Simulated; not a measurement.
System: a (100) slab cut from TlF (Aem2), of composition Tl₂F (not the bulk's), ended by Tl planes, 6 atoms in the cell.

```cif
data_structure
_symmetry_space_group_name_H-M 'P 1'
_symmetry_Int_Tables_number 1
_cell_length_a 3.8511
_cell_length_b 3.8511
_cell_length_c 25.1681
_cell_angle_alpha 90.000
_cell_angle_beta 90.000
_cell_angle_gamma 90.030
_cell_volume 373.26
loop_
_atom_site_label
_atom_site_type_symbol
_atom_site_fract_x
_atom_site_fract_y
_atom_site_fract_z
_atom_site_occupancy
Tl1 Tl 0.04091 0.54091 0.33057 1
Tl2 Tl 0.54113 0.04113 0.43797 1
F1 F 0.04109 0.54109 0.43050 1
F2 F 0.54109 0.04109 0.56950 1
Tl3 Tl 0.04113 0.54113 0.56203 1
Tl4 Tl 0.54091 0.04091 0.66943 1
```

DFT PBE, spin-orbit coupling, plane waves, PAW, 7×7×1 k mesh, 420 eV cutoff.

What does the potential across the slab give for the work function?

The work function is 3.11 eV, the same on both faces. The two vacuum levels agree, so the slab has no net dipole along its normal. The outermost atoms are 8.5 Å apart, which leaves 16.6 Å of vacuum in a cell 25.2 Å high.

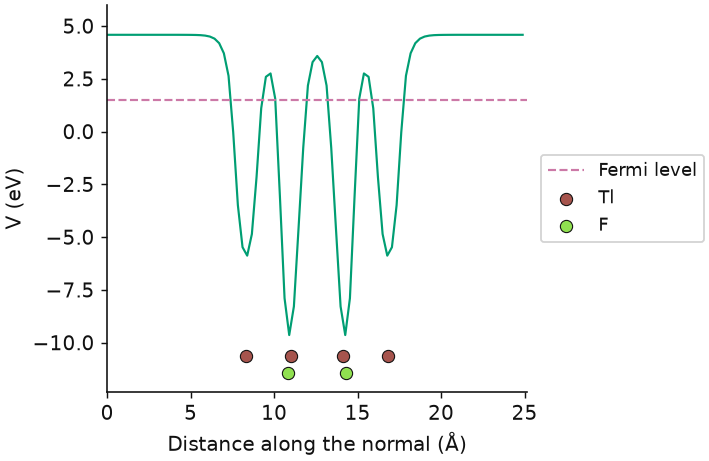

Plane-averaged electrostatic potential energy of an electron across the slab; circles at the bottom mark the heights of the atoms.

Cost: the PBE single point with spin-orbit coupling behind this (6 atoms in its input) took 7.1 min of wall time on 2 threads of Arm Neoverse V1, with a peak memory of 2.3 GiB. Launch command: `dft run input.yaml --threads 2 --pin off --max-ram 5632MiB --backend cpu --events-out ev --progress --plain --runs-dir out`. The host was shared, so the time is rough. The program was a development build.
